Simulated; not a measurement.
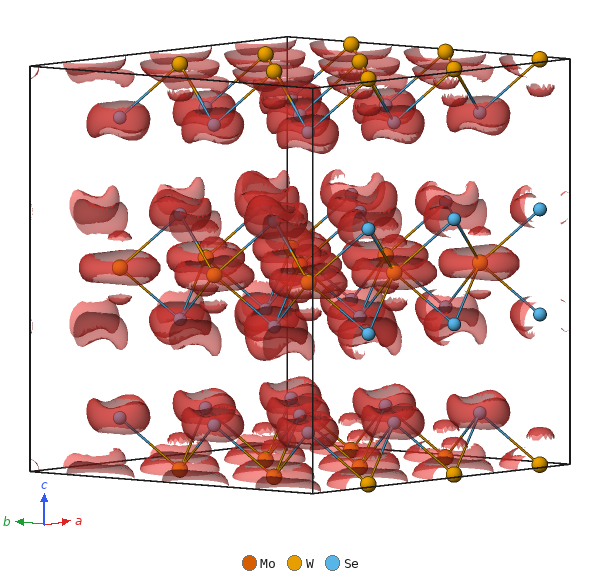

*Mo on a tungsten site in WSe2 (54-site supercell, charge −1 at the neutral defect's positions). Change of density from the neutral defect, for each electron added, positive where density is gained: red surfaces at +0.0015, none at −0.0015 1/Å³, in the supercell (defect at the centre) seen at an oblique angle (the regions close to the nuclei are left out). Cores are masked to 1.0 Å (Mo), 1.0 Å (W) and 0.8 Å (Se).*

Host space group P6_3/mmc; k mesh 3×3×1, Gaussian smearing of 0.05 eV; spin-polarised; the charge is compensated by a uniform background, with no correction for the cell's size. The defect started at one place with small seeded moments; other sites and spin states weren't tried.

All numbers below come from DFT PBE, scalar-relativistic, plane waves, PAW.

In a PAW calculation such maps are meaningful between the atoms, not at the nuclei.

Q: Where does the charge come from or go?

A: The map is the change of the whole density, so it holds the host's screening as well as the carrier: under 10 % of it stands above the even share that like atoms far from the site hold, and about 15 % lies on the seven atoms within 2.6 Å of the site, out of 54. Shares are sums over atomic cells sized by the Bader volumes. Neither charge state keeps a moment in this calculation; in the one with an odd electron count both spins share partly filled bands, which isn't shown to be the ground state. The charged cell has no gap at its Fermi level and the moment changes by less than the charge: the charge is exchanged largely with partly filled bands or levels, so in this small cell it isn't a clean charge state of the defect, whatever the isolated defect does.

Time and hardware: 4 timed runs behind this (inputs of 54 atoms) took 8.4 s to 4.3 min of wall time each, on 8 threads of Intel Xeon 6975P-C (Granite Rapids). Launch command: `dft run input.yaml --threads 8 --pin off --max-ram 16384MiB --backend cpu --events-out ev --progress --plain --runs-dir out`. The machines were shared with other jobs. The program was a development build.
